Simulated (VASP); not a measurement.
# Band structure of TlBiSe₂, by element

TlBiSe₂ (space group R3̄m, No. 166), with a = 4.282 Å and c = 22.755 Å. An LDA calculation by VASP (a plane-wave cutoff of 350 eV and 6 × 6 × 6 k-points). The size of the dots shows how much of each state lies on each element, as shares of the weight projected on atoms.

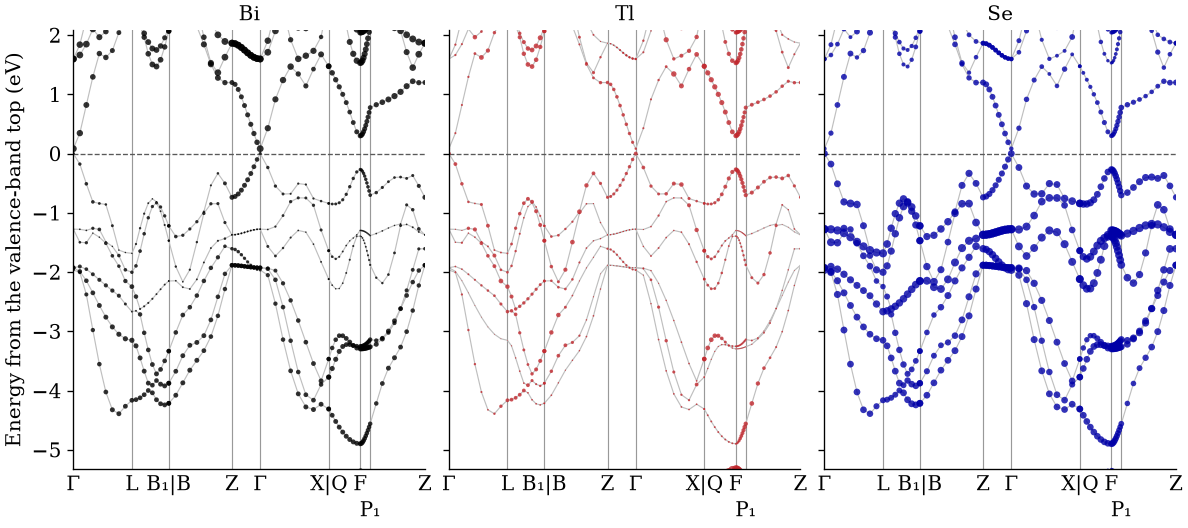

At the valence-band top, at Γ, 65 % of the weight lies on Se, 21 % on Tl and 14 % on Bi. At the conduction-band bottom, at Γ, 65 % of the weight lies on Bi, 27 % on Se and 8 % on Tl. Both band edges lie at Γ on this path. The gap is 0.08 eV and direct on this path, to within 0.01 eV. Spin–orbit coupling is left out; with Bi and Tl in the crystal it would split and shift some of these bands, gaps included.

Run time: 3.1 min on 4 MPI ranks of Intel Xeon Platinum 8488C (Sapphire Rapids), shared host (VASP, SCF and bands, LDA, TlBiSe2, 4 atoms, k-mesh 6×6×6, cutoff 350 eV).
